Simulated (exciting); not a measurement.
# Electron–core-hole interaction in the Zr L₃ spectrum of ZrO2

Aim: the Zr L₃ absorption edge of ZrO2 with the electron–hole interaction treated explicitly, and what each term of the kernel does.

Method: X-ray absorption, core-level Bethe-Salpeter equation, exchange and statically screened direct term, Tamm-Dancoff, all-electron LAPW+lo PBEsol, in exciting sodium.

## 1. Set-up

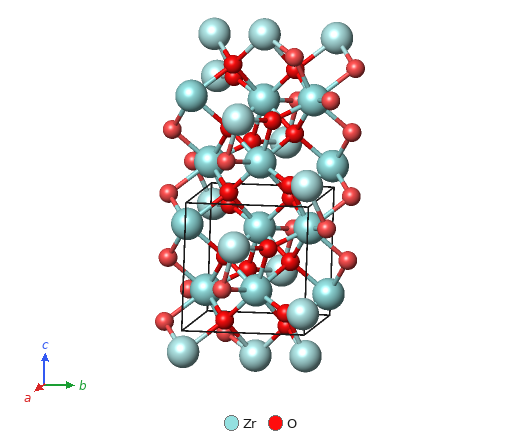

Start, viewed slightly off an axis; zirconium light teal, oxygen red. 1×1×2 cells are drawn. Some periodic images of atoms are drawn too.

Coordinates:

```
Zr O
1.0
     5.14870    0.00000    0.00000
     0.00000    5.20230    0.00000
    -0.84776    0.00000    5.25516
Zr O
4 8
Direct
  0.27620 0.46030 0.70900
  0.72380 0.96030 0.79100
  0.72380 0.53970 0.29100
  0.27620 0.03970 0.20900
  0.06940 0.16850 0.84630
  0.93060 0.66850 0.65370
  0.93060 0.83150 0.15370
  0.06940 0.33150 0.34630
  0.44900 0.74410 0.97920
  0.55100 0.24410 0.52080
  0.55100 0.25590 0.02080
  0.44900 0.75590 0.47920
```

Differences between curves are given as r.m.s. difference over r.m.s. height.

## 2. The self-consistent potential

The species files are the program's own, with muffin-tin radii set in the input.

input.xml reads:

```
<input>
  <title>ZrO2</title>
  <structure speciespath="." autormt="false" epslat="1.0e-5">
    <crystal>
      <basevect>9.7296328961 0.0000000000 0.0000000000</basevect>
      <basevect>0.0000000000 9.8309222163 0.0000000000</basevect>
      <basevect>-1.6020376284 0.0000000000 9.9308107854</basevect>
    </crystal>
    <species speciesfile="Zr.xml" rmt="2.183">
      <atom coord="0.2762000000 0.4603000000 0.7090000000"/>
      <atom coord="0.7238000000 0.9603000000 0.7910000000"/>
      <atom coord="0.7238000000 0.5397000000 0.2910000000"/>
      <atom coord="0.2762000000 0.0397000000 0.2090000000"/>
    </species>
    <species speciesfile="O.xml" rmt="1.583">
      <atom coord="0.0694000000 0.1685000000 0.8463000000"/>
      <atom coord="0.9306000000 0.6685000000 0.6537000000"/>
      <atom coord="0.9306000000 0.8315000000 0.1537000000"/>
      <atom coord="0.0694000000 0.3315000000 0.3463000000"/>
      <atom coord="0.4490000000 0.7441000000 0.9792000000"/>
      <atom coord="0.5510000000 0.2441000000 0.5208000000"/>
      <atom coord="0.5510000000 0.2559000000 0.0208000000"/>
      <atom coord="0.4490000000 0.7559000000 0.4792000000"/>
    </species>
  </structure>
  <groundstate do="fromscratch" xctype="GGA_PBE_SOL" ngridk="3 3 3" rgkmax="6.5" gmaxvr="14" nempty="8" swidth="0.001" maxscl="100" epsengy="1e-5"/>
</input>
```

Run with:

```console
OMP_NUM_THREADS=1 mpirun -n 2 exciting
```

Log:

```text
EXCITING SODIUM started
********************************************************************************
* Ground-state run starting from atomic densities                              *
********************************************************************************
+ Starting initialization                                                      +
 Lattice vectors (cartesian) :
      9.7296328961      0.0000000000      0.0000000000
      0.0000000000      9.8309222163      0.0000000000
     -1.6020376284      0.0000000000      9.9308107854
 Reciprocal lattice vectors (cartesian) :
      0.6457782502     -0.0000000000      0.1041768974
      0.0000000000      0.6391247097     -0.0000000000
      0.0000000000      0.0000000000      0.6326961054
 Unit cell volume                           :     949.8946061020
 Brillouin zone volume                      :       0.2611344583
 Species :    1 (Zr)
     parameters loaded from                 :    Zr.xml
     name                                   :    zirconium
     nuclear charge                         :     -40.00000000
     electronic charge                      :      40.00000000
     atomic mass                            :  166291.17910000
     muffin-tin radius                      :       2.18300000
     # of radial points in muffin-tin       :     400
     atomic positions (lattice) :
       1 :   0.00000000  0.00000000  0.00000000
       2 :   0.44760000  0.50000000  0.08200000
       3 :   0.44760000  0.07940000  0.58200000
       4 :   0.00000000  0.57940000  0.50000000
 Species :    2 (O)
     parameters loaded from                 :    O.xml
     name                                   :    oxygen
     nuclear charge                         :      -8.00000000
     electronic charge                      :       8.00000000
     atomic mass                            :   29165.12203000
     muffin-tin radius                      :       1.58300000
     # of radial points in muffin-tin       :     250
     atomic positions (lattice) :
       1 :   0.79320000  0.70820000  0.13730000
       2 :   0.65440000  0.20820000  0.94470000
       3 :   0.65440000  0.37120000  0.44470000
       4 :   0.79320000  0.87120000  0.63730000
       5 :   0.17280000  0.28380000  0.27020000
       6 :   0.27480000  0.78380000  0.81180000
       7 :   0.27480000  0.79560000  0.31180000
       8 :   0.17280000  0.29560000  0.77020000
 Total number of atoms per unit cell        :      12
 Spin treatment                             :    spin-unpolarised
 Number of Bravais lattice symmetries       :       4
 Number of crystal symmetries               :       4
 k-point grid                               :       3    3    3
 Total number of k-points                   :      10
 k-point set is reduced with crystal symmetries
 R^MT_min * |G+k|_max (rgkmax)              :       6.50000000
 Species with R^MT_min                      :       2 (O)
 Maximum |G+k| for APW functions            :       4.10612761
 Maximum |G| for potential and density      :      14.00000000
 G-vector grid sizes                        :      45    45    45
 Total number of G-vectors                  :   44041
 Maximum angular momentum used for
     APW functions                          :       8
     computing H and O matrix elements      :       8
     potential and density                  :       8
     inner part of muffin-tin               :       2
 Total nuclear charge                       :    -224.00000000
 Total electronic charge                    :     224.00000000
 Total core charge                          :     128.00000000
 Total valence charge                       :      96.00000000
 Number of empty states                     :       8
 Total number of valence states             :      57
 Maximum Hamiltonian size                   :    1209
 Maximum number of plane-waves              :    1125
 Total number of local-orbitals             :      84
 Exchange-correlation type                  :      22
     PBEsol, Phys. Rev. Lett. 100, 136406 (2008)
     Generalised gradient approximation (GGA)
 Smearing scheme                            :    Gaussian
 Smearing width                             :       0.00100000
 Using multisecant Broyden potential mixing
+ Ending initialization                                                        +
********************************************************************************
* Groundstate module started                                                   *
********************************************************************************
 Output level for this task is set to normal
+ Self-consistent loop started                                                 +
 Density and potential initialised from atomic data
+ SCF iteration number :    1                                                  +
 Total energy                               :    -14975.42765617
 _______________________________________________________________
 Fermi energy                               :         0.26919947
 Kinetic energy                             :     15485.06495546
 Coulomb energy                             :    -29942.91034190
 Exchange energy                            :      -505.71895868
 Correlation energy                         :       -11.86331104
 DOS at Fermi energy (states/Ha/cell)       :         0.00000000
 Electron charges :
     core                                   :       128.00000000
     core leakage                           :         0.00022994
     valence                                :        96.00000000
     interstitial                           :        16.96330117
     charge in muffin-tin spheres :
                  atom     1    Zr          :        36.32438673
                  atom     2    Zr          :        36.32438673
                  atom     3    Zr          :        36.32438673
                  atom     4    Zr          :        36.32438673
                  atom     5     O          :         7.74818425
                  atom     6     O          :         7.74818425
                  atom     7     O          :         7.74818425
                  atom     8     O          :         7.74818425
                  atom     9     O          :         7.68660373
                  atom    10     O          :         7.68660373
                  atom    11     O          :         7.68660373
                  atom    12     O          :         7.68660373
     total charge in muffin-tins            :       207.03669883
     total charge                           :       224.00000000
 Estimated fundamental gap                  :         0.25721741
        valence-band maximum at    1      0.0000  0.0000  0.0000
     conduction-band minimum at    6      0.3333  0.0000  0.3333
[... further iterations ...]
| Convergence targets achieved. Performing final SCF iteration                 +
 Total energy                               :    -14989.81094399
 _______________________________________________________________
 Fermi energy                               :         0.32151398
 Kinetic energy                             :     15465.51669673
 Coulomb energy                             :    -29939.59281720
 Exchange energy                            :      -503.82568068
 Correlation energy                         :       -11.90914284
 DOS at Fermi energy (states/Ha/cell)       :         0.00000000
 Electron charges :
     core                                   :       128.00000000
     core leakage                           :         0.00022146
     valence                                :        96.00000000
     interstitial                           :        19.38159960
     charge in muffin-tin spheres :
                  atom     1    Zr          :        36.83013591
                  atom     2    Zr          :        36.83013591
                  atom     3    Zr          :        36.83013591
                  atom     4    Zr          :        36.83013591
                  atom     5     O          :         7.16796938
                  atom     6     O          :         7.16796938
                  atom     7     O          :         7.16796938
                  atom     8     O          :         7.16796938
                  atom     9     O          :         7.15649481
                  atom    10     O          :         7.15649481
                  atom    11     O          :         7.15649481
                  atom    12     O          :         7.15649481
     total charge in muffin-tins            :       204.61840040
     total charge                           :       224.00000000
 Estimated fundamental gap                  :         0.13633182
        valence-band maximum at    1      0.0000  0.0000  0.0000
     conduction-band minimum at    6      0.3333  0.0000  0.3333
+ Self-consistent loop stopped                                                 +
 STATE.OUT is written
********************************************************************************
* Groundstate module stopped                                                   *
********************************************************************************
 Total time spent (seconds)                 :       369.78
| EXCITING SODIUM stopped                                                      =
```

It took 6.2 min on 2 MPI ranks of Arm Neoverse V1, shared host.

The mesh shows a gap of 3.71 eV. Core levels (Dirac, from the valence top):

| atom | level | energy (eV) |
| --- | --- | --- |
| Zr | 2s1/2 | -2459.9 |
| Zr | 2p1/2 | -2251.6 |
| Zr | 2p3/2 | -2165.8 |
| Zr | 3s1/2 | -397.0 |
| Zr | 3p1/2 | -319.4 |
| Zr | 3p3/2 | -305.8 |
| Zr | 3d3/2 | -169.0 |
| Zr | 3d5/2 | -166.5 |
| O | 1s1/2 | -501.9 |

## 3. A richer basis for the empty states

Each species file gets more local orbitals, built from u and its energy derivative at 0.15 Ha and u at 0.9 Ha.

input.xml is that of step 2.

SPECIES.xml, added lines reads:

```
<lo l="L">  <!-- L = 0, 1, 2 -->
  <wf matchingOrder="0" trialEnergy="0.1500" searchE="false"/>
  <wf matchingOrder="1" trialEnergy="0.1500" searchE="false"/>
  <wf matchingOrder="0" trialEnergy="0.9000" searchE="false"/>
</lo>
```

Run with:

```console
OMP_NUM_THREADS=1 mpirun -n 2 exciting
```

Log:

```text
EXCITING SODIUM started
********************************************************************************
* Ground-state run starting from atomic densities                              *
********************************************************************************
+ Starting initialization                                                      +
[... lattice and species ...]
 Spin treatment                             :    spin-unpolarised
 Number of Bravais lattice symmetries       :       4
[...]
valence-band maximum at    1      0.0000  0.0000  0.0000
     conduction-band minimum at    6      0.3333  0.0000  0.3333
+ Self-consistent loop stopped                                                 +
 STATE.OUT is written
********************************************************************************
* Groundstate module stopped                                                   *
********************************************************************************
 Total time spent (seconds)                 :       435.47
| EXCITING SODIUM stopped                                                      =
[key lines of the parts left out:]
Total energy                               :    -14989.81453788
Fermi energy                               :         0.32195587
```

It took 7.3 min on 2 MPI ranks.

Against the first ground state the total energy moves by -8 meV an atom and the gap by 0.00 eV.

(Part 1 of 3 ends here.)

[Banner, clock and machine lines of the logs are left out without a mark of their own.]

[Logs are printed without paths, hosts, clocks, repeated set-up lines and the standing remarks that a program may print on its own settings, such as how far it seeks lower states.]

[Hosts, paths, dates, database ids (printed as entryN), source tags and the programs' standing remarks are cut or masked in the printed files.]
